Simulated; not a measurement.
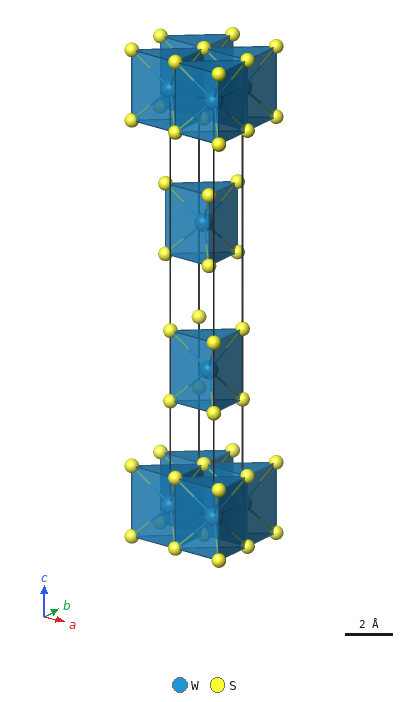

Figure 1. The structure as given in the input (polyhedral view of the cell 3 times as large as that of the calculation, set on its symmetry axes, seen slightly off an axis; polyhedra are completed across the faces of the cell).

## WS₂: single-point calculation

WS₂ (R3m, 3 atoms in the cell), computed with DFT, PBEsol, plane waves, PAW, spin-polarised.

The structure derives from an entry of the Crystallography Open Database.

The input
```yaml
crystal:
  lattice:
    - [1.579000166087, 0.9116361709741, 6.163329148395]
    - [-1.579000166087, 0.9116361709741, 6.163329148395]
    - [0.0, -1.823272341848, 6.16332914841]
  atoms:
    - { symbol: W, position: [0.0, 0.0, 0.0], spin: 2.0 }
    - { symbol: S, position: [0.7503, 0.7503, 0.7503] }
    - { symbol: S, position: [0.581, 0.581, 0.581] }
basis:
  ecutwfc: 420
  ecutrho_ratio: 4
kpoints:
  mp_grid: { grid: [10, 10, 10] }
hamiltonian:
  xc: pbesol
scf:
  occupations: { method: gaussian, width: 0.05 }
  mixing: { algorithm: broyden, beta: 0.2, ndim: 16 }
output:
  forces: true
  stress: true
magnetization:
  spin_polarized: true
```

Launch command:
```bash
dft run input.yaml --threads 4 --pin off --max-ram 9216MiB --backend cpu --events-out ev --progress --plain --runs-dir out
```

What the program printed
```
basis.fft_grid_basis auto: the FFT boxes are laid along the combinations [[1, 0, -1], [0, 1, -1], [0, 0, 1]] of the cell's own vectors, 3.158, 3.158 and 6.427 Å long. The dense box has 24×24×45 points. Along the cell's own vectors, as sized, it would have 45×45×45, 3.52 times as many. Of the 6 symmetry operations that the crystal satisfies within crystal.symmetry.tolerance (time reversal apart; of a slab, those that keep its plane) the dense box along the cell's own vectors carries 6, and the one as laid loses 4 of those. basis.fft_grid_basis: typed keeps the cell's own vectors: state it where this run's energies or levels are differenced outside the engine with another run's, or held beside a run that keeps those vectors.
Engine: dft, x86_64-unknown-linux-gnu
Pseudopotentials: kind: paw
Pseudopotential: W, paw, valence charge 14, recommended cutoff 420 eV (normal), W.paw
Pseudopotential: S, paw, valence charge 6, recommended cutoff 420 eV (normal), S.paw
Functional definition: PBEsol
  exchange = pbesol_x
  correlation = pbesol_c
Crystal: 3 atoms, lattice volume = 53.232 Å³
Basis set: ecut = 420 eV, 1011 PW (Γ), FFT grids on a1−a3, a2−a3, a3, exchange–correlation on 48×48×90 points (8 copies of the dense FFT grid, shifted against one another)
Bands: 18, of which v1, the nominal top of the filled ones, is band 13 counted from 1 (12 counted from 0)
Symmetry: 6 space group operations
Space group: R3m (ITA 160), of the structure as read, at distance tolerance 3.8e-5 Å
Magnetic group: BNS 160.65 (UNI 1295), of the structure as read, at distance tolerance 3.8e-5 Å
k-points: 116 of 1000 (time reversal used)
Non-local potential: W, projectors of the file, l = 0: 3, l = 1: 2, l = 2: 2, l = 3: 1
Non-local potential: S, projectors of the file, l = 0: 2, l = 1: 2, l = 2: 2
PAW form: soft (Blöchl's): semilocal exchange-correlation on the pseudo side does not see the compensation charge
PAW frozen core: W, regenerated for the run's functional, and the local potential with it (the file was generated under x = pbe(κ = 0.804, μ = 0.2195149727645171), c = pbe(β = 0.06672455060314922))
PAW frozen core: S, regenerated for the run's functional, and the local potential with it (the file was generated under x = pbe(κ = 0.804, μ = 0.2195149727645171), c = pbe(β = 0.06672455060314922))
PAW one-centre angular grid: W, 590 points (default); XC on 64 Gauss nodes
PAW one-centre angular grid: S, 110 points (default); XC on 64 Gauss nodes
Initial density: superposition of atomic densities (chi_scale 0.1, normalization cell)
Starting moments: Σ|m| = 2 μB on 1 of 3 sites
Initial wavefunctions: pseudopotential atomic-orbital guess
Functional: x = pbesol(κ = 0.804, μ = 0.12345679012345678), c = pbesol(β = 0.046)
SCF iter   1: F=—  HF=-12029.784825 eV  |F-HF|=—  |Δ(HF+E_count)|=         —  Δρ=5.11e-2 (↑5.11e-2 ↓3.55e-2)  dr2=1.20e0  dr2_m=6.85e-1  M=0.000 μB ∫|m|=0.200 μB  β_m=0.20  ethr=3.10e-3  ⟨swp⟩=6.0  Hψ=24196  notcnv=0
Mixer restart at iter 1: flushing history
preconditioner: auto → none  [insulator: Δε(μ)=0.777 eV  Ē_g=9.796 eV  σ=0.050 eV  W_gap=1.00  n_scr=16 (ndim 16)  ℏωp=21.6 eV  f_vac=0.001  D(μ)=0.00/eV (n_scr^D=0)  ε∞_Penn≈5.9]
SCF iter   2: F=—  HF=-12029.363647 eV  |F-HF|=—  |Δ(HF+E_count)|=   4.21e-1  Δρ=3.85e-2 (↑3.85e-2 ↓2.92e-2)  dr2=4.81e-1  dr2_m=4.44e-1  M=0.000 μB ∫|m|=0.171 μB  β_m=0.20  ethr=3.10e-3  ⟨swp⟩=2.0  Hψ=6960  notcnv=0  defer=219  κ⁻¹=1.0e0(r=1)
SCF iter   3: F=—  HF=-12029.051049 eV  |F-HF|=—  |Δ(HF+E_count)|=   3.13e-1  Δρ=1.61e-2 (↑1.47e-2 ↓1.61e-2)  dr2=5.45e-2  dr2_m=9.46e-2  M=0.000 μB ∫|m|=0.103 μB  β_m=0.20  ethr=1.85e-3  ⟨swp⟩=2.3  Hψ=7405  notcnv=0  defer=232  κ⁻¹=6.8e-3(r=2)
SCF iter   4: F=—  HF=-12029.061027 eV  |F-HF|=—  |Δ(HF+E_count)|=   9.98e-3  Δρ=6.26e-3 (↑6.06e-3 ↓6.26e-3)  dr2=4.09e-3  dr2_m=1.67e-2  M=0.000 μB ∫|m|=0.057 μB  β_m=0.20  ethr=2.10e-4  ⟨swp⟩=2.5  Hψ=8640  notcnv=0  defer=232  κ⁻¹=3.2e-3(r=3)
SCF iter   5: F=—  HF=-12029.065389 eV  |F-HF|=—  |Δ(HF+E_count)|=   4.36e-3  Δρ=1.34e-3 (↑1.11e-3 ↓1.34e-3)  dr2=4.68e-4  dr2_m=5.45e-4  M=0.000 μB ∫|m|=0.025 μB  β_m=0.20  ethr=1.57e-5  ⟨swp⟩=2.5  Hψ=7622  notcnv=0  defer=232  κ⁻¹=1.8e-4(r=4)
SCF iter   6: F=—  HF=-12029.065950 eV  |F-HF|=—  |Δ(HF+E_count)|=   5.61e-4  Δρ=7.34e-4 (↑6.29e-4 ↓7.34e-4)  dr2=1.18e-4  dr2_m=1.73e-4  M=0.000 μB ∫|m|=0.015 μB  β_m=0.20  ethr=1.80e-6  ⟨swp⟩=2.3  Hψ=6387  notcnv=0  defer=232  κ⁻¹=4.5e-5(r=5)
SCF iter   7: F=—  HF=-12029.066169 eV  |F-HF|=—  |Δ(HF+E_count)|=   2.19e-4  Δρ=2.54e-4 (↑1.65e-4 ↓2.54e-4)  dr2=1.22e-5  dr2_m=1.85e-5  M=0.000 μB ∫|m|=0.005 μB  β_m=0.20  ethr=4.52e-7  ⟨swp⟩=2.3  Hψ=7103  notcnv=0  defer=232  κ⁻¹=1.6e-6(r=6)
SCF iter   8: F=—  HF=-12029.066182 eV  |F-HF|=—  |Δ(HF+E_count)|=   1.29e-5  Δρ=1.12e-4 (↑1.12e-4 ↓1.09e-4)  dr2=1.84e-5  dr2_m=1.95e-6  M=0.000 μB ∫|m|=0.001 μB  β_m=0.20  ethr=4.69e-8  ⟨swp⟩=2.6  Hψ=7915  notcnv=0  defer=232  κ⁻¹=5.8e-7(r=7)
SCF iter   9: F=—  HF=-12029.066187 eV  |F-HF|=—  |Δ(HF+E_count)|=   5.67e-6  Δρ=3.45e-5 (↑2.72e-5 ↓3.45e-5)  dr2=4.83e-7  dr2_m=3.10e-7  M=0.000 μB ∫|m|=0.001 μB  β_m=0.20  ethr=4.69e-8  ⟨swp⟩=2.0  Hψ=6969  notcnv=0  defer=232  κ⁻¹=3.3e-8(r=8)
SCF iter  10: F=—  HF=-12029.066188 eV  |F-HF|=—  |Δ(HF+E_count)|=   2.52e-7  Δρ=1.47e-5 (↑7.44e-6 ↓1.47e-5)  dr2=3.37e-7  dr2_m=3.84e-8  M=0.000 μB ∫|m|=0.000 μB  β_m=0.20  ethr=1.86e-9  ⟨swp⟩=2.0  Hψ=6754  notcnv=0  defer=232  κ⁻¹=6.4e-9(r=9)
SCF iter  11: F=—  HF=-12029.066188 eV  |F-HF|=—  |Δ(HF+E_count)|=   1.88e-7  Δρ=5.09e-6 (↑5.09e-6 ↓3.64e-6)  dr2=2.39e-8  dr2_m=4.89e-9  M=0.000 μB ∫|m|=0.000 μB  β_m=0.20  ethr=1.30e-9  ⟨swp⟩=2.0  Hψ=5583  notcnv=0  defer=232  κ⁻¹=3.5e-9(r=10)
SCF iter  12: F=—  HF=-12029.066188 eV  |F-HF|=—  |Δ(HF+E_count)|=   2.48e-8  Δρ=3.31e-6 (↑3.31e-6 ↓2.40e-6)  dr2=1.85e-8  dr2_m=1.53e-9  M=0.000 μB ∫|m|=0.000 μB  β_m=0.20  ethr=9.18e-11  ⟨swp⟩=2.3  Hψ=5865  notcnv=0  defer=232  κ⁻¹=8.0e-10(r=11)
SCF iter  13: F=—  HF=-12029.066188 eV  |F-HF|=—  |Δ(HF+E_count)|=   2.24e-9  Δρ=8.94e-7 (↑8.94e-7 ↓7.30e-7)  dr2=2.45e-10  dr2_m=2.36e-10  M=0.000 μB ∫|m|=0.000 μB  β_m=0.20  ethr=7.11e-11  ⟨swp⟩=2.4  Hψ=6302  notcnv=0  defer=232  κ⁻¹=3.8e-11(r=12)
SCF iter  14: F=-12029.066188 eV  HF=-12029.066188 eV  |F-HF|=9.09e-11  |Δ(HF+E_count)|=  3.64e-10  Δρ=2.97e-7 (↑2.84e-7 ↓2.97e-7)  dr2=1.52e-10  dr2_m=1.68e-11  M=0.000 μB ∫|m|=0.000 μB  ethr=1.00e-12  ⟨swp⟩=1.0  Hψ=12391  notcnv=0
SCF 1 converged in 14 iterations: F = -12029.066188 eV  dr2 = 1.52e-10
  greatest PAW one-centre occupation: 1.000 electrons in one spin orbital (limit 2), on the W atom at site 0 (counted from 0), in its partial waves of l = 0
```

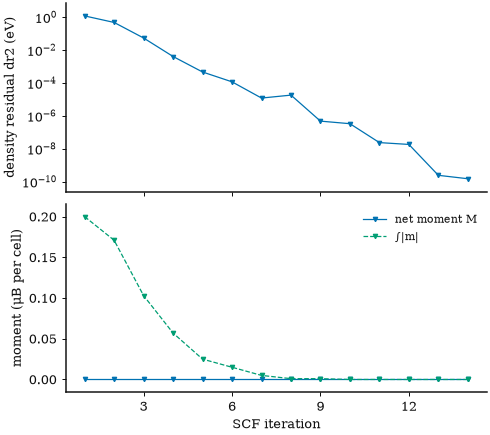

Figure 2. Convergence of the self-consistent field: density residual dr2 and magnetic moment against the SCF iteration. The residual falls almost steadily, with no more than small rises. The net moment stays at 0.0 μB per cell, and ∫|m| falls to zero.

```
WARN: the starting moments were not kept: the SCF closed with an absolute magnetisation of 3.7e-6 μB, where they sum to 2 μB in size (1 site). That is at most 0.1 of that sum. Measured as dr2_m measures the in/out step, that magnetisation stands 1.4e-12 eV from none, at or under the dr2_threshold of 1.0e-7 eV: it is no larger than a step whose dr2_m would equal this threshold. The system may hold no moment; this SCF shows only that its start led to no more than that. To try another start: raise the starting moments (crystal.atoms[].spin, magnetization.per_species, magnetization.initial_magnetization, or on a non-collinear deck that types none of these the spinor_matrix: blocks that start its atoms; where the total moment is fixed, keep their sum and leave initial_magnetization as it is; typed ones take the place of any that the run laid by itself, positive ones on a crystal's lanthanoids without a Hubbard term where scf.initial_density.shell_occupations: [] is typed) or, if the notice of its spin-set hold's release reads "site moments contracting" or "site moments show no strong build", lengthen the hold (scf.mixing.spin_hold: { on: { confirm: 4 } }). Each may lead to a state that holds a moment. A second SCF, from the converged charge density, with the starting moments and any scf.initial_density.shell_occupations laid on it anew, would have followed, and was not run: the deck does not ask for one (magnetization.retry_lost_moments is false, the default). To let it run, set magnetization.retry_lost_moments: true and run the deck again, where that key's refused combinations let it; where memory then withholds it, that run's warning says so.
this state was not tested for a lower state beside it, because the mixer in use, unlike msr1, does not test its closes by its own steps (another_mixer; see scf.mixing.algorithm and scf.lower_state_search)
SCF converged after 14 iterations
Magnetization: 0.0000 μB (13.0000 up, 13.0000 down)
Absolute magnetization: 0.0000 μB (∫|ρ↑−ρ↓|, with the PAW one-centre terms)
Spin contamination: 0.0000 ħ² per cell (⟨S²⟩ above its minimum at these occupations)
Per-site moments (μB) at R_I (Å): [(-6.623465751040856e-7, 0.9861779356217584), (3.92867964810131e-7, 0.9861779356217584), (1.1816831009695395e-7, 0.996279365064946)]
Free energy (F): -12029.066188 eV
Harris-Foulkes:  -12029.066188 eV  (|F-HF|=9.09e-11)
Internal energy: -12029.066188 eV  (E = F + TS)
E sigma→0 (E₀):  -12029.066188 eV
Fermi energy:    12.162149 eV
--- Per-component energies (eV) ---
  E_band       = -189.022243
  E_kinetic    = 666.614803
  E_local      = -1759.402795  (includes V_loc(G=0)·N_el)
  E_nonlocal   = 60.347099
  E_hartree    = 697.894231
  E_xc         = -458.678084
  E_vxc        = -414.969958  (∫ρ·V_xc dr)
  E_paw        = -9604.506838  (= ΣΔE_a)
  E_vpaw       = -137.399891  (= ΣTr[D̂ρ^β])
  E_aug_tail   = -0.000066  (compensation charges beyond the density's cutoff)
  E_ewald      = -1631.680227
  E_core_change = 0.345691  (= ΣΔE_core)
  E_smearing   = -0.000000  (= −TS)
  E_closure    = -0.000000  (closes the sum)
  Σ components = -12029.066188   (vs F -12029.066188, Δ=0.00e0)
--- Forces (eV/Å), atoms counted from 1 ---
  atom   1  W      0.00000000    -0.00000000    -0.59960279
  atom   2  S     -0.00000000     0.00000000     0.23047241
  atom   3  S      0.00000000     0.00000000     0.36912683
  max |Σ_I F_I| component: 3.56e-6 eV/Å
--- Stress (GPa, compression-positive) ---
       -0.972453       0.000000       0.000000
        0.000000      -0.972453       0.000000
        0.000000       0.000000       0.063530
  P = ⅓ Tr σ = -0.6271 GPa (-6.271 kbar)
```

Results in brief

```tsv
quantity	value
outcome	converged
space group (tolerance 0.01 Å)	R3m (160)
electrons treated	26
free energy	−12029.0662 eV
Fermi energy	12.162 eV
net moment of the cell	0.00 μB
integrated absolute moment	0.00 μB
pressure	−0.63 GPa
largest force (length of the vector)	0.600 eV/Å
hardware	4 threads of Intel Xeon @ 2.50GHz (Skylake/Cascade Lake), 144 GiB of memory available, shared host
wall time	11 s (CPU time 40 s)
peak memory	0.66 GiB
```

Notes

Settings chosen away from the usual ones: kpoints.mp_grid.grid = [10, 10, 10], scf.mixing.algorithm = "broyden", scf.mixing.beta = 0.2, scf.mixing.ndim = 16. These settings are looser than, or depart from, a standard set-up, so the numbers are not reference values for this system. Warnings of the run: some starting moments were not kept; the state was not tested for a lower one. Spin–orbit coupling is left out, which matters for W.
